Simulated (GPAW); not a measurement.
# Ge: how losses change with momentum transfer

Germanium (Ge), space group Fd3̄m (No. 227); a = 5.658 Å. GPAW computed the loss function with PBE in the random-phase approximation, with local fields, on 14 × 14 × 14 k-points and with Lorentzian lines of 0.40 eV full width. Each curve belongs to one momentum that the fast electron hands over, and is widened by a Gaussian of 0.8 eV, much as a spectrometer would do.

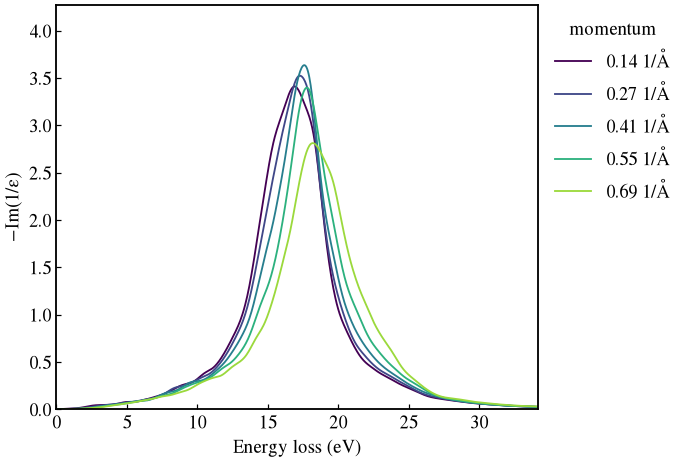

| momentum (1/Å) | highest point (eV) | its height |
| --- | --- | --- |
| 0.14 | 16.9 | 3.41 |
| 0.27 | 17.3 | 3.52 |
| 0.41 | 17.6 | 3.64 |
| 0.55 | 17.8 | 3.40 |
| 0.69 | 18.2 | 2.81 |

The highest point moves up with momentum, from 16.9 to 18.2 eV. The momentum points along a body diagonal of the cube.

Wall times in the study that this comes from, which may hold more runs than are used here (GPAW, PBE, Ge, 2 atoms, cutoff 500 eV), all on 1 thread of Arm Neoverse V2, shared host:

| run | k-mesh | local-field cutoff | wall time |
| --- | --- | --- | --- |
| SCF | 8×8×8 | – | 5 s |
| states at fixed density | 14×14×14 | – | 2 min |
| loss spectrum | 14×14×14 | 60 eV | 2.5 min |

Each time is that of one step. Some steps read the files of earlier runs, which need not all be listed here.
